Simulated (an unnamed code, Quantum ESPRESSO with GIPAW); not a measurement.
# ¹⁷O MAS NMR of SiO₂ at two fields

SiO₂ (space group Ia3̄, No. 206). The magnetic shielding tensors come from a GIPAW calculation (PBEsol, Quantum ESPRESSO), after the atoms had been relaxed in the given cell. The field gradients at the nuclei come from a PBEsol calculation by the unnamed code on the same atoms. ¹⁷O has spin 5/2. Drawn is its central transition under fast spinning, to second order in the quadrupolar coupling, with 2.4 ppm of broadening; dotted lines mark the isotropic shifts.

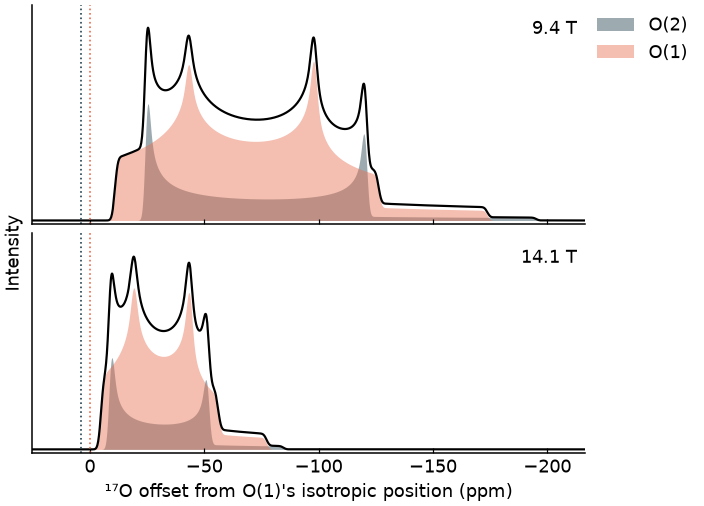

| site | neighbours | atoms in the computed cell | offset (ppm) | C_Q (MHz) | η |
| --- | --- | --- | --- | --- | --- |
| O(2) | the bridge Si–O–Si (angle 180°) | 4 | 3.8 | 6.25 | 0.00 |
| O(1) | the bridge Si–O–Si (angle 135°) | 12 | 0.0 | 5.79 | 0.33 |

Each site gives one such line: its steps and horns come from crystallites in all orientations, not from several sites. In silica, couplings of ¹⁷O computed this way come out about a tenth above measured ones. The second-order effect pulls the line to the right of its isotropic position, the centre of gravity of O(2) by 79.6 ppm at 9.4 T and by 35.4 ppm at 14.1 T. In ppm it falls with the square of the field, so the line also narrows by the same factor, 2.2. This is not the usual form of SiO₂, which has the space group P3₁21.

Wall times in the study that this comes from, which may hold more runs than are used here (PBEsol, SiO2, 24 atoms, k-mesh 3×3×3), on shared hosts:

| program | run | cutoff | hardware | wall time |
| --- | --- | --- | --- | --- |
| unnamed code | SCF and fields at the nuclei | 420 eV | 4 threads of Arm Neoverse V1 | 2.2 s |

Each time is that of one step. Some steps read the files of earlier runs, which need not all be listed here.

[This study's Quantum ESPRESSO runs used a patched development version (8.0dev).]
